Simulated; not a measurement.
# MgSiP2 (I-42d): the LDA gap against the k mesh of the density

How far can the k mesh of the density be lowered for the gap of MgSiP2 (I-42d)?

Program: an electronic-structure code. Level of theory: DFT, LDA, plane waves, PAW; PAW set soft_1. Results are calculated unless marked as measured.

## 1. Starting point

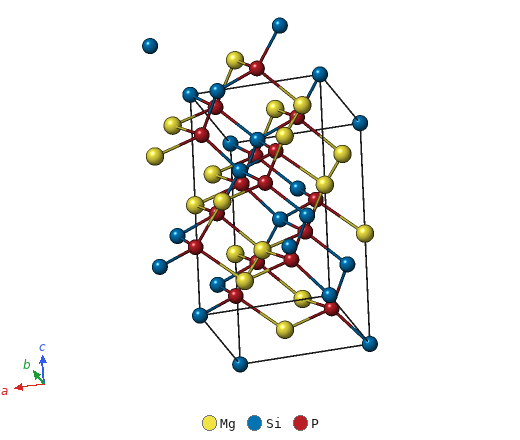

Start, viewed from a free direction; magnesium yellow, silicon blue, phosphorus red. 1×2×1 cells are drawn. This picture shows the conventional cell, with its axes. Bonds to atoms that aren't drawn are left out. Some periodic images of atoms are drawn too.

Geometry: measured cell, ions relaxed with LDA. The runs that relaxed it are not among those shown.

## 2. k mesh of the density: 2×2×2

File input.yaml:

```yaml
crystal:
  lattice:
    - [-2.8605, 2.8605, 5.0475]
    - [2.8605, -2.8605, 5.0475]
    - [2.8605, 2.8605, -5.0475]
  atoms:
    - { symbol: Mg, position: [0.5, 0.5, 0.0] }
    - { symbol: Mg, position: [0.25, 0.75, 0.5] }
    - { symbol: Si, position: [0.0, 0.0, 0.0] }
    - { symbol: Si, position: [0.75, 0.25, 0.5] }
    - { symbol: P, position: [0.375, 0.3328759064, 0.4578759064] }
    - { symbol: P, position: [0.6671240936, 0.125, 1.0421240936] }
    - { symbol: P, position: [0.875, 0.9171240936, 0.5421240936] }
    - { symbol: P, position: [0.0828759064, 0.625, -0.0421240936] }
kpoints:
  mp_grid: { grid: [2, 2, 2] }
  band_path:
    path:
      - [0.0, 0.0, 0.0]
      - [0.0, 0.0, 0.5]
      - [0.25, 0.25, 0.25]
      - [0.0, 0.5, 0.0]
      - [0.5, 0.5, -0.5]
      - [0.33029181, 0.66970819, -0.33029181]
      - [-0.33029181, 0.33029181, 0.33029181]
      - [-0.16058362, 0.16058362, 0.5]
    npoints: 1
hamiltonian:
  xc: lda
  pseudopotentials: { kind: paw, paw: { folder: soft_1 }, xc_functional: pbe }
scf:
  occupations: { method: fixed }
  n_extra_bands: 6
output:
  eigenvalues: true
```

Started as:

```bash
> dft run input.yaml --threads 3 --pin off --max-ram 92160MiB --backend cuda --events-out ev --progress --plain --runs-dir out --devices 1 --max-vram 13GiB
```

Numbers of over 12 decimals in the logs are rounded to 6 here.

What it wrote:

```text
scf.n_extra_bands = 6 over 24 filled bands (N_el = 48.0): the run solves 30 bands
GPUs: using 1 of 1 available (devices: 1).
Engine: dft, x86_64-unknown-linux-gnu
Pseudopotentials: kind: paw
Pseudopotential: Mg, paw, valence charge 10, recommended cutoff 420 eV (normal), soft_1/Mg.paw
Pseudopotential: Si, paw, valence charge 4, recommended cutoff 420 eV (normal), soft_1/Si.paw
Pseudopotential: P, paw, valence charge 5, recommended cutoff 420 eV (normal), soft_1/P.paw
Functional definition: SPW92
  exchange = slater_x
  correlation = pw_c
concurrent solve slots: 2 of 3 are kept, ahead of what memory takes: no pass of the eigensolver takes more rounds on 2
device memory: the entry about to start is reckoned to put 2.3 GiB on a device that reports 32.8 GiB free (of which the cap on the GPU budget leaves the run 13.0 GiB)
GPU FFT provider: cuFFT
GPU libraries: cuBLAS 13.8.2, cuFFT 12.4.0, cuSOLVER 12.3.4
Crystal: 8 atoms, lattice volume = 165.204 Å³
Basis set: ecut = 420 eV, 3249 PW (Γ)
Bands: 30, of which v1, the nominal top of the filled ones, is band 24 counted from 1 (23 counted from 0)
Symmetry: 8 space group operations
Space group: I-42d (ITA 122), of the structure as read, at distance tolerance 5.5e-5 Å
k-points: 4 of 8
Non-local potential: Mg, projectors of the file, l = 0: 3, l = 1: 2, l = 2: 1
Non-local potential: Si, projectors of the file, l = 0: 2, l = 1: 2, l = 2: 1
Non-local potential: P, projectors of the file, l = 0: 2, l = 1: 2, l = 2: 1
PAW form: soft (Blöchl's): semilocal exchange-correlation on the pseudo side does not see the compensation charge
PAW frozen core: Mg, regenerated for the run's functional, and the local potential with it (the file was generated under x = pbe(κ = 0.804, μ = 0.219515), c = pbe(β = 0.066725))
PAW frozen core: Si, regenerated for the run's functional, and the local potential with it (the file was generated under x = pbe(κ = 0.804, μ = 0.219515), c = pbe(β = 0.066725))
PAW frozen core: P, regenerated for the run's functional, and the local potential with it (the file was generated under x = pbe(κ = 0.804, μ = 0.219515), c = pbe(β = 0.066725))
PAW one-centre angular grid: Mg, 110 points (default); XC on 64 Gauss nodes
PAW one-centre angular grid: Si, 110 points (default); XC on 64 Gauss nodes
PAW one-centre angular grid: P, 110 points (default); XC on 64 Gauss nodes
Initial density: superposition of atomic densities (chi_scale 0.1, normalization cell, long waves kept (reshape's long-wave potential 0.02 eV rms))
Initial wavefunctions: pseudopotential atomic-orbital guess
GPU buffer pool allocated for 91125 grid points (all kernels)
GPU transforms: local potential and band sums: pruned to the plane-wave sphere, on 45×45×45
Functional: x = slater, c = lda
SCF iter   1: F=—  HF=-7928.732149 eV  |F-HF|=—  |Δ(HF+E_count)|=         —  Δρ=4.34e-2  dr2=3.69e0  ethr=3.10e-3  ⟨swp⟩=6.2  Hψ=552  notcnv=0  defer=13
preconditioner: auto → Resta (q_TF=auto, 2.220 Å⁻¹)  ε∞=4.9  [insulator: Δε(μ)=1.670 eV  Ē_g=8.329 eV  n_scr=34 (ndim 8)  ℏωp=16.3 eV  f_vac=0.000  ε∞_Penn≈4.9]
SCF iter   2: F=—  HF=-7927.831838 eV  |F-HF|=—  |Δ(HF+E_count)|=   9.00e-1  Δρ=2.30e-2  dr2=9.20e-1  ethr=3.10e-3  ⟨swp⟩=2.5  Hψ=202  notcnv=0  defer=14
SCF iter   3: F=—  HF=-7927.580780 eV  |F-HF|=—  |Δ(HF+E_count)|=   2.51e-1  Δρ=3.42e-3  dr2=2.76e-2  ethr=1.92e-3  ⟨swp⟩=2.5  Hψ=174  notcnv=0  defer=14
SCF iter   4: F=—  HF=-7927.578107 eV  |F-HF|=—  |Δ(HF+E_count)|=   2.67e-3  Δρ=8.83e-4  dr2=1.37e-3  ethr=5.75e-5  ⟨swp⟩=2.5  Hψ=174  notcnv=0  defer=16
SCF iter   5: F=—  HF=-7927.578443 eV  |F-HF|=—  |Δ(HF+E_count)|=   3.35e-4  Δρ=1.15e-4  dr2=2.66e-5  ethr=2.86e-6  ⟨swp⟩=2.0  Hψ=171  notcnv=0  defer=16
SCF iter   6: F=—  HF=-7927.578526 eV  |F-HF|=—  |Δ(HF+E_count)|=   8.32e-5  Δρ=2.91e-5  dr2=1.48e-6  ethr=5.54e-8  ⟨swp⟩=2.2  Hψ=217  notcnv=0  defer=16
SCF iter   7: F=—  HF=-7927.578526 eV  |F-HF|=—  |Δ(HF+E_count)|=   1.23e-7  Δρ=7.36e-6  dr2=1.04e-7  ethr=2.08e-10  ⟨swp⟩=14.8  Hψ=694  notcnv=0
SCF iter   8: F=-7927.578526 eV  HF=-7927.578526 eV  |F-HF|=1.27e-11  |Δ(HF+E_count)|=   1.91e-8  Δρ=1.71e-6  dr2=5.20e-9  ethr=2.08e-10  ⟨swp⟩=2.0  Hψ=232  notcnv=0
SCF 1 converged in 8 iterations: F = -7927.578526 eV  dr2 = 5.20e-9
[...]
device memory: the entry about to start is reckoned to put 2.3 GiB on a device that reports 34.5 GiB free (of which the cap on the GPU budget leaves the run 13.0 GiB)
NSCF: frozen V_eff on 8 k-points
SCF converged after 8 iterations
Free energy (F): -7927.578526 eV
Harris-Foulkes:  -7927.578526 eV  (|F-HF|=1.27e-11)
Internal energy: -7927.578526 eV  (E = F + TS)
E sigma→0 (E₀):  -7927.578526 eV
Fermi energy:    5.242572 eV
--- Per-component energies (eV) ---
  E_band       = -698.055467
  E_kinetic    = 501.729444
  E_local      = -4096.843678  (includes V_loc(G=0)·N_el)
  E_nonlocal   = 572.358524
  E_hartree    = 1430.901095
  E_xc         = -455.164889
  E_vxc        = -411.871277  (∫ρ·V_xc dr)
  E_paw        = -3646.544756  (= ΣΔE_a)
  E_vpaw       = -125.228959  (= ΣTr[D̂ρ^β])
  E_aug_tail   = -0.000197  (compensation charges beyond the density's cutoff)
  E_ewald      = -2234.953096
  E_core_change = 0.939027  (= ΣΔE_core)
  E_smearing   = -0.000000  (= −TS)
  E_closure    = 0.000000  (closes the sum)
  Σ components = -7927.578526   (vs F -7927.578526, Δ=0.00e0)
--- Band table (eV) ---
  k-point 0: bands = [... 20 lower, 3.4687, 4.9153, 4.9153, 5.2426, 6.3817, 7.4351, 7.9995, 9.0016, ... 2 higher]
  k-point 1: bands = [... 20 lower, 4.3254, 4.3254, 4.8459, 4.8459, 7.4458, 7.4458, 8.4682, 8.4682, ... 2 higher]
  k-point 2: bands = [... 20 lower, 3.8568, 4.0539, 4.5590, 4.6752, 7.8848, 8.4475, 8.5218, 9.2453, ... 2 higher]
  k-point 3: bands = [... 20 lower, 3.3259, 3.3259, 4.6354, 4.6354, 7.0530, 7.0530, 7.0980, 7.0980, ... 2 higher]
```

Elapsed: 9.6 s, on 1 × NVIDIA H100 80GB HBM3 (shared by 6 runs) with 3 threads of AMD EPYC 7R13 (Zen 3), shared host; peak memory 0.88 GiB.

In the SCF lines HF is the Harris–Foulkes energy and dr2 the Hartree energy of the density residual, in eV; the loop may stop once dr2 is under the threshold and the program's other checks hold. Hψ counts applications of the Hamiltonian.

Numbers from this step:

```yaml
gap: 1.139 eV
valence_top_at: Γ
conduction_bottom_at: Γ
least_direct_gap: 1.139 eV
```

The gap is direct, at Γ.

## 3. k mesh of the density: 4×4×4

Edit input.yaml of step 2 so:

```diff
@@ -15,3 +15,3 @@
 kpoints:
-  mp_grid: { grid: [2, 2, 2] }
+  mp_grid: { grid: [4, 4, 4] }
   band_path:
@@ -35 +35,5 @@
   eigenvalues: true
+  write_density: true
+  write_potential: true
+  elf: true
+  volumetric_format: npy
```

What it wrote:

```text
[...]
GPUs: using 1 of 1 available (devices: 1).
[...]
GPU FFT provider: cuFFT
GPU libraries: cuBLAS 13.8.2, cuFFT 12.4.0, cuSOLVER 12.3.4
Crystal: 8 atoms, lattice volume = 165.204 Å³
Basis set: ecut = 420 eV, 3249 PW (Γ)
Bands: 30, of which v1, the nominal top of the filled ones, is band 24 counted from 1 (23 counted from 0)
[... 1 set-up line as in the run before ...]
[...]
--- Band table (eV; the first three rows and the last of 13) ---
  k-point 0: bands = [... 20 lower, 3.4560, 4.9023, 4.9023, 5.2256, 6.3788, 7.4326, 7.9918, 8.9971, ... 2 higher]
  k-point 1: bands = [... 20 lower, 3.6924, 4.2089, 4.3446, 4.7224, 7.1770, 8.2657, 8.9196, 9.0631, ... 2 higher]
  k-point 2: bands = [... 20 lower, 4.3115, 4.3115, 4.8291, 4.8291, 7.4395, 7.4395, 8.4639, 8.4639, ... 2 higher]
  k-point 12: bands = [... 20 lower, 3.3165, 3.3165, 4.6180, 4.6180, 7.0495, 7.0495, 7.0931, 7.0931, ... 2 higher]
[key lines of the parts left out:]
SCF converged after 7 iterations
Free energy (F): -7927.767105 eV
Fermi energy:    5.225620 eV
```

The job ended after 12 s (1 × NVIDIA H100 80GB HBM3 (shared by 6 runs) with 3 threads; peak memory 0.85 GiB).

Numbers from this step:

* gap: 1.153 eV
* valence top at: Γ
* conduction bottom at: Γ
* least direct gap: 1.153 eV

The gap is 1.153 eV, +0.014 eV from the run before at this level.

## 4. k mesh of the density: 6×6×6 (the default)

input.yaml, the sections that differ from step 3:

```yaml
kpoints:
  mp_grid: { grid: [6, 6, 6] }
  band_path:
    path:
      - [[0.0, 0.0, 0.0], [0.0, 0.0, 0.5], [0.25, 0.25, 0.25], [0.0, 0.5, 0.0], [0.0, 0.0, 0.0], [0.5, 0.5, -0.5], [0.33029181, 0.66970819, -0.33029181]]
      - [[-0.33029181, 0.33029181, 0.33029181], [0.0, 0.0, 0.0]]
      - [[0.0, 0.0, 0.5], [-0.16058362, 0.16058362, 0.5]]
      - [[0.5, 0.5, -0.16058362], [0.5, 0.5, -0.5]]
    npoints: 10
scf:
  occupations: { method: fermi_dirac, width: 0.02 }
  n_extra_bands: 6
# crystal, hamiltonian, output: as in step 3
```

What it wrote:

```text
[...]
GPUs: using 1 of 1 available (devices: 1).
[...]
GPU FFT provider: cuFFT
GPU libraries: cuBLAS 13.8.2, cuFFT 12.4.0, cuSOLVER 12.3.4
Crystal: 8 atoms, lattice volume = 165.204 Å³
Basis set: ecut = 420 eV, 3249 PW (Γ)
Bands: 30, of which v1, the nominal top of the filled ones, is band 24 counted from 1 (23 counted from 0)
[... 1 set-up line as in the run before ...]
[...]
--- Band table (eV; the first three rows and the last of 30) ---
  k-point 0: bands = [... 20 lower, 3.4560, 4.9023, 4.9023, 5.2255, 6.3787, 7.4326, 7.9917, 8.9970, ... 2 higher]
  k-point 1: bands = [... 20 lower, 3.5505, 4.1073, 4.7744, 4.8138, 6.8471, 8.3482, 8.3722, 8.9787, ... 2 higher]
  k-point 2: bands = [... 20 lower, 3.8601, 3.9809, 4.5237, 4.6822, 7.4994, 8.0402, 8.7194, 8.9735, ... 2 higher]
  k-point 29: bands = [... 20 lower, 3.3164, 3.3164, 4.6180, 4.6180, 7.0495, 7.0495, 7.0930, 7.0930, ... 2 higher]
[key lines of the parts left out:]
SCF converged after 8 iterations
Free energy (F): -7927.767860 eV
Fermi energy:    5.802101 eV
```

Elapsed: 15 s, on 1 × NVIDIA H100 80GB HBM3 (shared by 6 runs) with 3 threads; peak memory 0.9 GiB; 10 s of CPU time.

Numbers from this step:

* gap: 1.153 eV
* valence top at: Γ
* conduction bottom at: Γ
* least direct gap: 1.153 eV

The gap is 1.153 eV, as in the run before at this level.

## 5. k mesh of the density: 8×8×8

input.yaml, the sections that differ from step 4:

```yaml
kpoints:
  mp_grid: { grid: [8, 8, 8] }
  band_path:
    path:
      - [0.0, 0.0, 0.0]
      - [0.0, 0.0, 0.5]
      - [0.25, 0.25, 0.25]
      - [0.0, 0.5, 0.0]
      - [0.5, 0.5, -0.5]
      - [0.33029181, 0.66970819, -0.33029181]
      - [-0.33029181, 0.33029181, 0.33029181]
      - [-0.16058362, 0.16058362, 0.5]
    npoints: 1
scf:
  occupations: { method: fixed }
  n_extra_bands: 6
output:
  eigenvalues: true
# crystal, hamiltonian: as in step 4
```

What it wrote:

```text
[...]
GPUs: using 1 of 1 available (devices: 1).
[...]
GPU FFT provider: cuFFT
GPU libraries: cuBLAS 13.8.2, cuFFT 12.4.0, cuSOLVER 12.3.4
Crystal: 8 atoms, lattice volume = 165.204 Å³
Basis set: ecut = 420 eV, 3249 PW (Γ)
Bands: 30, of which v1, the nominal top of the filled ones, is band 24 counted from 1 (23 counted from 0)
[... 1 set-up line as in the run before ...]
[...]
--- Band table (eV; the first three rows and the last of 59) ---
  k-point 0: bands = [... 20 lower, 3.4560, 4.9022, 4.9022, 5.2254, 6.3787, 7.4326, 7.9917, 8.9969, ... 2 higher]
  k-point 1: bands = [... 20 lower, 3.5671, 4.3202, 4.8516, 4.9603, 6.6895, 7.9661, 8.3504, 8.9909, ... 2 higher]
  k-point 2: bands = [... 20 lower, 3.6923, 4.2088, 4.3444, 4.7223, 7.1770, 8.2655, 8.9195, 9.0630, ... 2 higher]
  k-point 58: bands = [... 20 lower, 3.3164, 3.3164, 4.6180, 4.6180, 7.0495, 7.0495, 7.0930, 7.0930, ... 2 higher]
[key lines of the parts left out:]
SCF converged after 8 iterations
Free energy (F): -7927.767916 eV
Fermi energy:    5.225433 eV
```

It took 16 s on 1 × NVIDIA H100 80GB HBM3 (shared by 6 runs) with 3 threads; peak memory 0.86 GiB; 12 s of CPU time.

Numbers from this step:

```
gap                  : 1.153 eV
valence top at       : Γ
conduction bottom at : Γ
least direct gap     : 1.153 eV
```

The gap is 1.153 eV, as in the run before at this level.

## 6. The series

Differences are against the last row; a negative gap means that bands overlap, and a run with a band path holds that path's time. Times are wall times on 1 × NVIDIA H100 80GB HBM3 (shared by 6 runs) with 3 threads of AMD EPYC 7R13 (Zen 3), shared host, good to a factor of about two.

```tsv
k mesh of the density	gap (eV)	direct gap (eV)	gap error (eV)	energy error (meV/atom)	irreducible k	time
2×2×2	1.139	1.139	−0.014	+23.7	4	9.6 s
4×4×4	1.153	1.153	−0.0001	+0.1	13	12 s
6×6×6	1.153	1.153	+0.000	+0.0	30	15 s
8×8×8	1.153	1.153	+0.000	+0.0	59	16 s
```

## 7. Summary of results

```yaml
2x2x2: 1.139 eV
4x4x4: 1.153 eV
6x6x6: 1.153 eV
8x8x8: 1.153 eV
```

The gap holds to 0.02 eV from 2×2×2 on, the cheapest setting tried. At 2×2×2 the gap is off by −0.014 eV and the energy by +24 meV/atom. The gap is read over the mesh and added points near the edges, so meshes differ mainly through the density and, for a hybrid, the exchange operator.

[Paths, hosts, dates, memory and timing lines, banners, echoed tables and standing remarks are left out of the program output.]

[Logs are printed without paths, hosts, clocks, repeated set-up lines and the standing remarks that a program may print on its own settings, such as how far it seeks lower states.]

[Runs of the session that timed out or met a known fault of the program may be left out.]

[Cells called generated may have been cut or substituted from an entry of the Crystallography Open Database or the Materials Project.]

[Hosts, paths, dates, database ids (printed as entryN), source tags and the programs' standing remarks are cut or masked in the printed files.]
